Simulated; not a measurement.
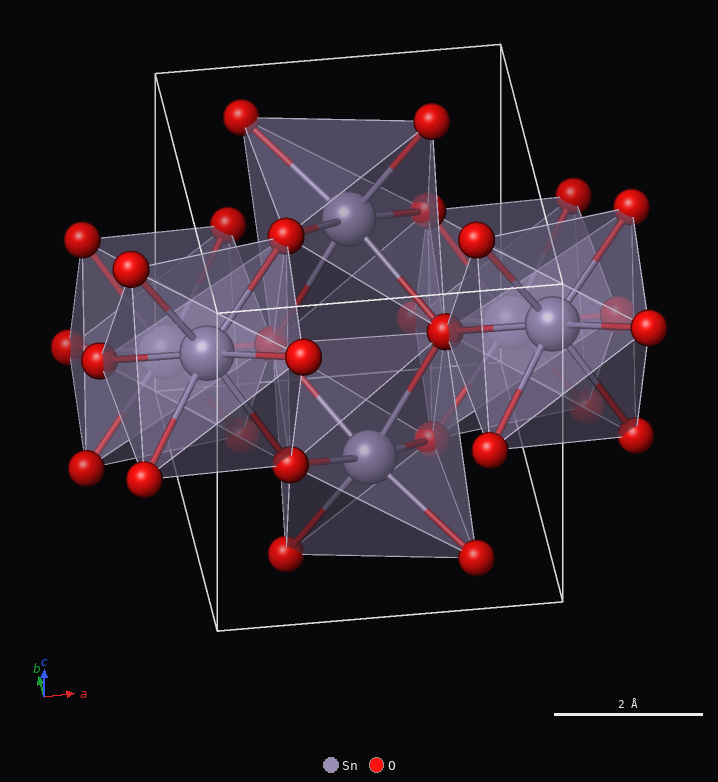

*The structure (polyhedral view of the cell of the calculation, seen at an oblique angle; polyhedra are completed across the faces of the cell).*

**SnO2: single-point calculation**

- system: SnO2 (Pbcn, 12 atoms in the cell)
- method: DFT PBE, scalar-relativistic, plane waves, PAW, no spin polarisation

The structure derives from a Materials Project entry. Figures and captions count atoms from 1; the log counts them from 0 in places.

**Log**
```
Engine: dft, x86_64-unknown-linux-gnu
Pseudopotentials: kind: paw
Pseudopotential: Sn, paw, valence charge 14, recommended cutoff 420 eV (normal), Sn.paw
Pseudopotential: O, paw, valence charge 6, recommended cutoff 420 eV (normal), O.paw
Functional definition: PBE
  parameter kappa = 0.804
  parameter beta = 0.06672455060314922
  exchange = pbe_x(kappa = kappa, mu = beta*pi^2/3)
  correlation = pbe_c(beta = beta)
Crystal: 12 atoms, lattice volume = 142.886 Å³
Basis set: ecut = 420 eV, 2809 PW (Γ), exchange–correlation on 64×80×72 points (8 copies of the dense FFT grid, shifted against one another)
Bands: 64, of which v1, the nominal top of the filled ones, is band 52 counted from 1 (51 counted from 0)
Symmetry: 8 space group operations
Space group: Pbcn (ITA 60), of the structure as read, at distance tolerance 5.2e-5 Å
k-points: 27 of 64
Non-local potential: Sn, projectors of the file, l = 0: 2, l = 1: 2, l = 2: 2, l = 3: 2
Non-local potential: O, projectors of the file, l = 0: 2, l = 1: 2, l = 2: 1
PAW form: soft (Blöchl's): semilocal exchange-correlation on the pseudo side does not see the compensation charge
PAW one-centre angular grid: Sn, 590 points (default); XC on 64 Gauss nodes
PAW one-centre angular grid: O, 110 points (default); XC on 64 Gauss nodes
Initial density: superposition of atomic densities (neutral atoms: chi_scale 0, normalization atom), corrected by the library's trained network
Initial wavefunctions: pseudopotential atomic-orbital guess
Functional: x = pbe(κ = 0.804, μ = 0.2195149727645171), c = pbe(β = 0.06672455060314922)
SCF iter   1: F=—  HF=-28635.608203 eV  |F-HF|=—  |Δ(HF+E_count)|=         —  Δρ=1.47e-3  dr2=1.31e-3  ethr=1.77e-3  ⟨swp⟩=6.0  Hψ=7209  notcnv=0  defer=44
preconditioner: auto → Resta (q_TF=auto, 2.588 Å⁻¹)  ε∞=3.6  [insulator: Δε(μ)=1.382 eV  Ē_g=19.591 eV  σ=0.100 eV  W_gap=1.00  n_scr=38 (ndim 8)  ℏωp=31.7 eV  f_vac=0.028  D(μ)=0.00/eV (n_scr^D=0)  ε∞_Penn≈3.6]
SCF iter   2: F=—  HF=-28635.611622 eV  |F-HF|=—  |Δ(HF+E_count)|=   3.42e-3  Δρ=7.99e-4  dr2=3.73e-4  ethr=1.26e-6  ⟨swp⟩=2.8  Hψ=3486  notcnv=0  defer=52
SCF iter   3: F=—  HF=-28635.612171 eV  |F-HF|=—  |Δ(HF+E_count)|=   5.49e-4  Δρ=3.47e-4  dr2=8.76e-5  ethr=3.59e-7  ⟨swp⟩=2.1  Hψ=2304  notcnv=0  defer=1
automatic band count: iteration 3 solves 60 bands in place of 64: the levels show a gap, and the empty bands left out lie too high to hold charge; the band table lists the bands solved (type scf.n_extra_bands for more)
SCF iter   4: F=—  HF=-28635.612380 eV  |F-HF|=—  |Δ(HF+E_count)|=   2.09e-4  Δρ=6.73e-5  dr2=6.43e-6  ethr=8.43e-8  ⟨swp⟩=2.1  Hψ=2432  notcnv=0  defer=1
SCF iter   5: F=—  HF=-28635.612385 eV  |F-HF|=—  |Δ(HF+E_count)|=   4.84e-6  Δρ=1.41e-5  dr2=3.32e-7  ethr=6.18e-9  ⟨swp⟩=2.1  Hψ=2731  notcnv=0  defer=1
SCF iter   6: F=-28635.612385 eV  HF=-28635.612385 eV  |F-HF|=6.75e-9  |Δ(HF+E_count)|=   4.57e-7  Δρ=7.22e-6  dr2=6.27e-8  ethr=9.62e-11  ⟨swp⟩=9.9  Hψ=7454  notcnv=0
SCF 1 converged in 6 iterations: F = -28635.612385 eV  dr2 = 6.27e-8
  greatest PAW one-centre occupation: 0.996 electrons in one spin orbital (limit 2), on the Sn atom at site 2 (counted from 0), in its partial waves of l = 2
SCF converged after 6 iterations
Free energy (F): -28635.612385 eV
Harris-Foulkes:  -28635.612385 eV  (|F-HF|=6.75e-9)
Internal energy: -28635.612385 eV  (E = F + TS)
E sigma→0 (E₀):  -28635.612385 eV
Fermi energy:    9.922290 eV
--- Per-component energies (eV) ---
  E_band       = -222.475499
  E_kinetic    = 2165.479131
  E_local      = -5589.816727  (includes V_loc(G=0)·N_el)
  E_nonlocal   = 268.894607
  E_hartree    = 2920.627795
  E_xc         = -2108.922913
  E_vxc        = -1126.750819  (∫ρ·V_xc dr)
  E_paw        = -17859.054210  (= ΣΔE_a)
  E_vpaw       = -1781.556123  (= ΣTr[D̂ρ^β])
  E_aug_tail   = 0.019777  (compensation charges beyond the density's cutoff)
  E_ewald      = -8432.839844
  E_smearing   = -0.000000  (= −TS)
  E_closure    = 0.000000  (closes the sum)
  Σ components = -28635.612385   (vs F -28635.612385, Δ=0.00e0)
--- Forces (eV/Å), atoms counted from 1 ---
  atom   1  Sn     0.00000000     0.04524319     0.00000000
  atom   2  Sn     0.00000000    -0.04524319    -0.00000000
  atom   3  Sn     0.00000000    -0.04524319     0.00000000
  atom   4  Sn     0.00000000     0.04524319    -0.00000000
  atom   5  O      0.05941609    -0.06032098    -0.02267246
  atom   6  O      0.05941609     0.06032098     0.02267246
  atom   7  O     -0.05941609     0.06032098    -0.02267246
  atom   8  O     -0.05941609    -0.06032098     0.02267246
  atom   9  O      0.05941609     0.06032098    -0.02267246
  atom  10  O      0.05941609    -0.06032098     0.02267246
  atom  11  O     -0.05941609    -0.06032098    -0.02267246
  atom  12  O     -0.05941609     0.06032098     0.02267246
  max |Σ_I F_I| component: 1.39e-17 eV/Å
--- Stress (GPa, compression-positive) ---
        6.652991       0.000000       0.000000
        0.000000       6.957425       0.000000
        0.000000       0.000000       7.223516
  P = ⅓ Tr σ = 6.9446 GPa (69.446 kbar)
--- Band table (eV; the first three rows and the last of 27) ---
  k-point 0: bands = ["-11.4226", "-11.2850", "-11.2040", "-10.9113", "-10.7868", "-10.6219", "-10.5224", "-10.5083", "-10.4724", "-10.4309", "-10.4125", "-10.4068", "-10.3757", "-10.3692", "-10.3360", "-10.3239", "-10.3189", "-10.3134", "-10.3050", "-10.2862", "-9.4043", "-7.7554", "-7.5097", "-7.3974", "-7.1593", "-6.0181", "-5.9618", "-5.7862", "1.5021", "2.5183", "2.7013", "4.1895", "4.5859", "4.8993", "5.1692", "6.3732", "6.3868", "6.3884", "6.5313", "7.0661", "7.2346", "7.2476", "7.8818", "7.9042", "8.1517", "8.3603", "8.6394", "8.6522", "8.6683", "9.0934", "9.1271", "9.2320", "10.6120", "15.4240", "15.4956", "16.0818", "16.2918", "17.1692", "17.9159", "19.3073"]
  k-point 1: bands = ["-11.3646", "-11.3349", "-11.3200", "-10.7170", "-10.6862", "-10.6490", "-10.6067", "-10.5226", "-10.4748", "-10.4336", "-10.4189", "-10.4181", "-10.3890", "-10.3786", "-10.3707", "-10.3265", "-10.3032", "-10.3011", "-10.2967", "-10.2961", "-9.2199", "-8.0735", "-7.4808", "-7.3299", "-7.1972", "-5.9796", "-5.9092", "-5.8898", "1.6244", "2.3940", "3.0245", "4.4668", "4.9918", "5.0296", "5.0390", "5.5236", "5.8128", "6.2036", "6.2197", "7.1900", "7.2850", "7.8225", "7.9296", "8.0069", "8.1056", "8.2225", "8.5963", "8.6166", "8.6769", "9.0864", "9.1089", "9.1300", "11.8642", "15.0513", "15.4066", "15.9339", "16.9188", "17.2067", "17.2750", "18.1481"]
  k-point 2: bands = ["-11.4180", "-11.4180", "-11.0386", "-11.0386", "-10.5659", "-10.5659", "-10.5185", "-10.5185", "-10.4791", "-10.4791", "-10.4276", "-10.4276", "-10.3899", "-10.3899", "-10.3530", "-10.3530", "-10.3118", "-10.3118", "-10.2935", "-10.2935", "-8.7072", "-8.7072", "-7.5219", "-7.5219", "-6.5391", "-6.5391", "-5.8218", "-5.8218", "1.9502", "1.9502", "4.3884", "4.3884", "4.6895", "4.6895", "5.3891", "5.3891", "5.4250", "5.4250", "6.5556", "6.5556", "7.3559", "7.3559", "8.1774", "8.1774", "8.4890", "8.4890", "8.5255", "8.5255", "9.0132", "9.0132", "9.0782", "9.0782", "13.6918", "13.6918", "15.4624", "15.4624", "17.0425", "17.0425", "17.9080", "17.9080"]
  k-point 26: bands = ["-11.2296", "-11.2296", "-11.2296", "-11.2296", "-10.6576", "-10.6576", "-10.6576", "-10.6576", "-10.4548", "-10.4548", "-10.4548", "-10.4548", "-10.3374", "-10.3374", "-10.3374", "-10.3374", "-10.3034", "-10.3034", "-10.3034", "-10.3034", "-7.6929", "-7.6929", "-7.6929", "-7.6929", "-6.6504", "-6.6504", "-6.6504", "-6.6504", "3.1410", "3.1410", "3.1410", "3.1410", "5.3817", "5.3817", "5.3817", "5.3817", "6.0362", "6.0362", "6.0362", "6.0362", "7.7157", "7.7157", "7.7157", "7.7157", "8.2155", "8.2155", "8.2155", "8.2155", "8.8902", "8.8902", "8.8902", "8.8902", "14.6830", "14.6830", "14.6830", "14.6830", "17.9273", "17.9273", "17.9273", "17.9273"]
```

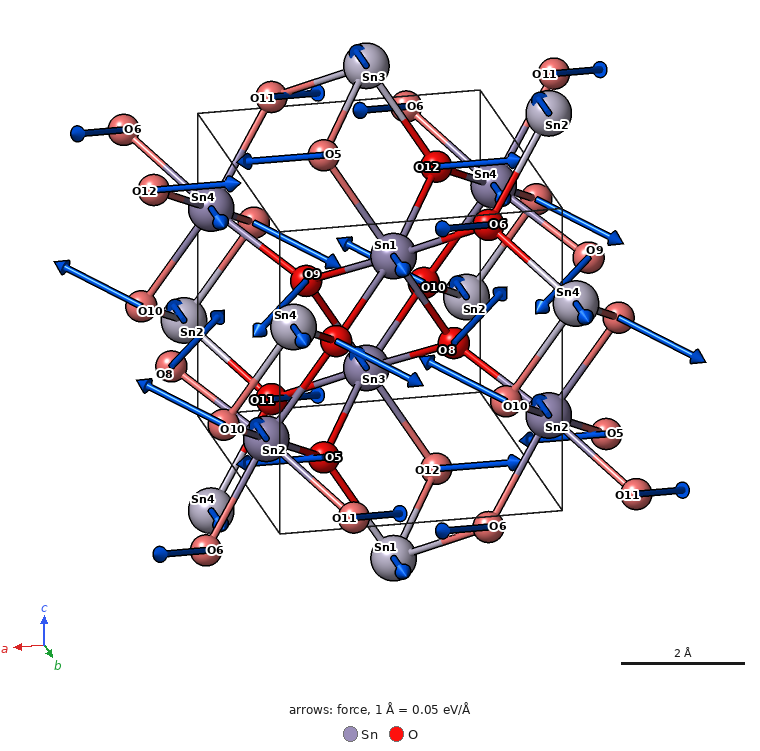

*Forces on the atoms as blue arrows (ball-and-stick view of the cell of the calculation, seen at an oblique angle; neighbours outside the cell are drawn fainter; atoms are numbered from 1 in the order of the input).*

The largest act on all 8 O atoms (0.09 eV/Å); all 4 Sn atoms (0.05 eV/Å). The geometry is not a stationary point of this energy.

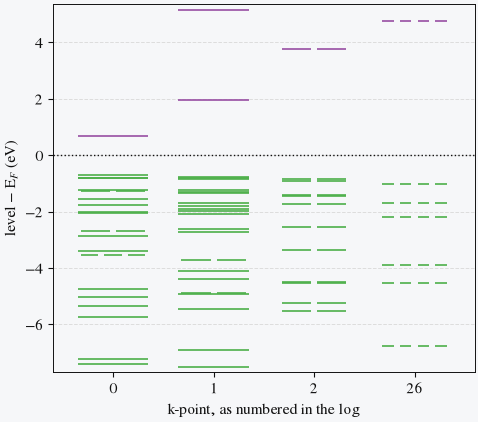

*Kohn–Sham levels near the Fermi level (dotted) at the few k-points that the log prints; levels within 0.02 eV of each other stand side by side.*

Among these points the highest filled and lowest empty levels are 1.38 eV apart, which is the gap on the mesh.

This output came from the following input.

**Input file**
```yaml
crystal:
  lattice:
    - [4.73514617, 0.0, 0.0]
    - [0.0, 5.75091223, 0.0]
    - [0.0, 0.0, 5.24711425]
  atoms:
    - { symbol: Sn, position: [0.5, 0.66544775, 0.75] }
    - { symbol: Sn, position: [0.0, 0.83455225, 0.25] }
    - { symbol: Sn, position: [0.5, 0.33455225, 0.25] }
    - { symbol: Sn, position: [0.0, 0.16544775, 0.75] }
    - { symbol: O, position: [0.73030504, 0.60712347, 0.07860358] }
    - { symbol: O, position: [0.23030504, 0.89287653, 0.92139642] }
    - { symbol: O, position: [0.76969496, 0.89287653, 0.57860358] }
    - { symbol: O, position: [0.26969496, 0.60712347, 0.42139642] }
    - { symbol: O, position: [0.73030504, 0.39287653, 0.57860358] }
    - { symbol: O, position: [0.23030504, 0.10712347, 0.42139642] }
    - { symbol: O, position: [0.76969496, 0.10712347, 0.07860358] }
    - { symbol: O, position: [0.26969496, 0.39287653, 0.92139642] }
basis:
  ecutwfc: 420
kpoints:
  mp_grid: { grid: [4, 4, 4] }
hamiltonian:
  xc: pbe
scf:
  occupations: { method: gaussian, width: 0.1 }
output:
  forces: true
  stress: true
  eigenvalues: true
```

Launched with:
```bash
dft run input.yaml --threads 4 --pin off --max-ram 10240MiB --backend cpu --events-out ev --progress --plain --runs-dir out
```

**Results in brief**

| quantity | value |
| --- | --- |
| outcome | converged |
| space group (tolerance 0.01 Å) | Pbcn (60) |
| electrons treated | 104 |
| free energy | −28635.6124 eV |
| Fermi energy | 9.922 eV |
| gap on the k-point mesh | 1.38 eV |
| pressure | 6.94 GPa |
| largest force (length of the vector) | 0.088 eV/Å |
| hardware | 4 threads of Intel Xeon (Granite Rapids), 32 GiB of memory available, shared host |
| wall time | 3.5 s (CPU time 13 s) |
| peak memory | 0.67 GiB |

The cell is under a pressure of 6.9 GPa at this level, so it is not at its equilibrium volume.
